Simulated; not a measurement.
Ga$_{2}$As$_{2}$N: geometry relaxation (part 1 of 4)

System: Ga$_{2}$As$_{2}$N (slab, 5 atoms in the cell).
Method: DFT PBE, scalar-relativistic, plane waves, PAW, PAW set soft_1, spin-polarised.

The structure derives from an entry of the Crystallography Open Database. The input holds or restrains some coordinates. Forces given for the steps count only the free coordinates. Figures and captions count atoms from 1; the log counts them from 0 in places.

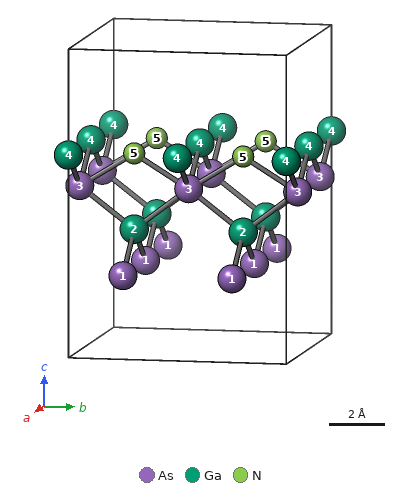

**Figure 1.** The structure as given in the input (ball-and-stick view of the 2 × 2 repeat of the cell, with the vacuum cut short, seen slightly off an axis; atoms are numbered from 1 in the order of the input). An atom can appear more than once, as a periodic image. Near neighbours in the periodic cell (some may lie outside the picture): As has 2 Ga at 2.49 Å; Ga has 4 As at 2.49 to 2.55 Å; As has 4 Ga at 2.47 to 2.55 Å and 2 N at 2.38 Å; Ga has 2 As at 2.47 Å; N has 2 As at 2.38 Å.

Results in brief

- outcome: converged under the restraints of the input
- electrons treated: 61
- free energy: −17658.1599 eV
- work function, top face: 4.42 eV
- work function, bottom face: 5.74 eV
- Fermi energy: −1.266 eV
- gap on the k-point mesh: none (metallic)
- net moment of the cell: 0.00 μB
- integrated absolute moment: 0.00 μB
- final volume: 328.35 Å³
- work function (upper face): 4.42 eV
- largest force (length of the vector) at the end, held atoms and coordinates included: 1.570 eV/Å
- hardware: 2 threads of Arm Neoverse V1, 24 GiB of memory available, shared host
- wall time: 7.6 min (CPU time 15 min)
- peak memory: 0.82 GiB

The program warns: some starting moments were not kept; the exchange-correlation potential is rough where the density is thin.

The input
```yaml
crystal:
  lattice:
    - [4.062960926, 0.0, 0.0]
    - [0.0, 4.062960926, 0.0]
    - [0.0, 0.0, 19.8904986572]
  atoms:
    - { symbol: As, position: [0.0, 0.5, 0.2011010417] }
    - { symbol: Ga, position: [0.5, 0.5, 0.2733201266] }
    - { symbol: As, position: [0.5, 0.0, 0.3511019681] }
    - { symbol: Ga, position: [0.0, 0.0, 0.4218345051] }
    - { symbol: "N", position: [0.5, 0.5, 0.4137904634], spin: 3.0 }
basis:
  ecutwfc: 420
kpoints:
  mp_grid: { grid: [7, 7, 1] }
hamiltonian:
  xc: pbe
  pseudopotentials: { kind: paw, paw: { folder: soft_1 } }
scf:
  occupations: { method: gaussian, width: 0.05 }
output:
  forces: true
  eigenvalues: true
  populations: true
  write_density: true
  write_potential: true
  elf: true
  volumetric_format: npy
magnetization:
  spin_polarized: true
relax:
  adjacent_minimum: "off"
  f_tol: 0.025
  max_steps: 16
  constraints: [{ sites: [0, 1, 2, 3] }, { sites: [4], fix: xy }]
efield:
  axis: 3
  dipole_correction: true
  ramp_width: 0.04
```

Launched with:
```bash
dft run input.yaml --threads 2 --pin off --max-ram 6144MiB --backend cpu --events-out ev --progress --plain --runs-dir out
```

The program's output
```
Engine: dft, aarch64-unknown-linux-gnu
Pseudopotentials: kind: paw
Pseudopotential: As, paw, valence charge 15, recommended cutoff 420 eV (normal), [file]
Pseudopotential: Ga, paw, valence charge 13, recommended cutoff 420 eV (normal), [file]
Pseudopotential: N, paw, valence charge 5, recommended cutoff 420 eV (normal), [file]
Functional definition: PBE
  parameter kappa = 0.804
  parameter beta = 0.06672455060314922
  exchange = pbe_x(kappa = kappa, mu = beta*pi^2/3)
  correlation = pbe_c(beta = beta)
Crystal: 5 atoms, lattice volume = 328.345 Å³
Basis set: ecut = 420 eV, 6467 PW (Γ), exchange–correlation on 60×60×270 points (8 copies of the dense FFT grid, shifted against one another)
Bands: 39, of which v1, the nominal top of the filled ones, is band 31 counted from 1 (30 counted from 0)
Symmetry: 4 space group operations
k-points: 16 of 49
Non-local potential: As, projectors of the file, l = 0: 2, l = 1: 2, l = 2: 3, l = 3: 1
Non-local potential: Ga, projectors of the file, l = 0: 2, l = 1: 2, l = 2: 3, l = 3: 1
Non-local potential: N, projectors of the file, l = 0: 2, l = 1: 2, l = 2: 1
PAW form: soft (Blöchl's): semilocal exchange-correlation on the pseudo side does not see the compensation charge
PAW one-centre angular grid: As, 590 points (default); XC on 64 Gauss nodes
PAW one-centre angular grid: Ga, 590 points (default); XC on 64 Gauss nodes
PAW one-centre angular grid: N, 110 points (default); XC on 64 Gauss nodes
Initial density: superposition of atomic densities (neutral atoms: chi_scale 0, normalization atom)
Starting moments: Σ|m| = 3 μB on 1 of 5 sites
Initial wavefunctions: pseudopotential atomic-orbital guess
Functional: x = pbe(κ = 0.804, μ = 0.2195149727645171), c = pbe(β = 0.06672455060314922)
```
